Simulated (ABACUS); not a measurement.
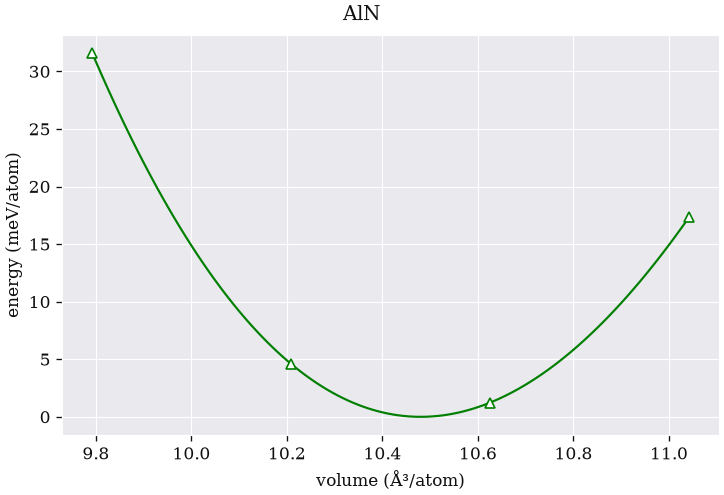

The plot gives the computed energy against volume for AlN, space group F-43m (No. 216).

Structure:
```cif
data_structure
_symmetry_space_group_name_H-M 'P 1'
_symmetry_Int_Tables_number 1
_cell_length_a 3.0886
_cell_length_b 3.0886
_cell_length_c 3.0886
_cell_angle_alpha 60.000
_cell_angle_beta 60.000
_cell_angle_gamma 60.000
_cell_volume 20.83
loop_
_atom_site_label
_atom_site_type_symbol
_atom_site_fract_x
_atom_site_fract_y
_atom_site_fract_z
_atom_site_occupancy
Al1 Al 0.00000 0.00000 0.00000 1
N1 N 0.25000 0.25000 0.25000 1
```

Computed with ABACUS 3.10.1: DFT in plane waves or numerical atomic orbitals with pseudopotentials, no spin polarisation; energies at scaled volumes of the given cell, shape and fractions fixed, counted from the fit's minimum, third-order Birch-Murnaghan fit. Level: PBEsol.

- k mesh: 8×8×8
- occupations: Fermi–Dirac
- smearing width: 0.05 eV
- potentials: PseudoDojo NC SR 0.4.1 PBEsol standard
- wave cutoff: 1143 eV
- density cutoff: 4572 eV
- program settings: basis pw

From this curve and the settings, what does the calculation give for the pressure at the same points?

The pressure falls from 15.55 GPa at volume 9.79 Å³/atom to −9.49 GPa at 11.04 Å³/atom, and changes sign near 10.49 Å³/atom.

```
volume (Å³/atom)  pressure (GPa)
            9.79           15.55
           10.21            5.53
           10.63           -2.71
           11.04           -9.49
```

Run times: 5 timed runs behind this (PBEsol equation of state; inputs of 2 atoms) took 1.3 to 5.2 s of wall time each (median 1.3 s), on 4 MPI ranks of AMD EPYC 9R45 (Zen 5). Launch command: `OMP_NUM_THREADS=1 mpirun -np 4 abacus > log`. The hosts were shared, so the times are rough.
